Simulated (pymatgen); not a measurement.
# Ba₃N: powder lines when the lattice is scaled

Ba₃N, hexagonal, space group P6₃/mcm (No. 193); a = 7.796 Å and c = 7.111 Å (computed by DFT). Kinematic patterns for Cu Kα radiation (1.5418 Å), computed for this cell and for copies with all axes scaled by −1.0 % and +1.0 %.

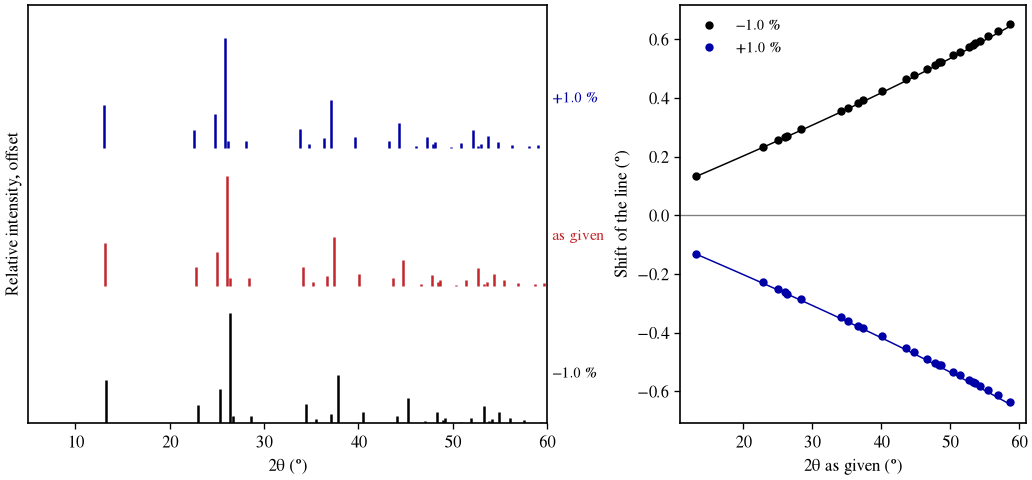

When every axis shrinks by 1.0 %, (100) at 13.11° moves by 0.13° and (204) at 58.70° by 0.65°. Differentiating Bragg's law gives Δ(2θ) = −2 tan θ · Δd/d (the curves on the right), so the same strain shifts lines at high angles most. That's why lattice constants are best taken from them. Whether Ba₃N takes this structure at room conditions isn't tested here.

Run times and hardware (pymatgen, X-ray powder pattern, Ba3N): 3 runs, 2.4 to 2.7 s each, on 1 thread of AMD EPYC 7R43 (Zen 3), shared host.
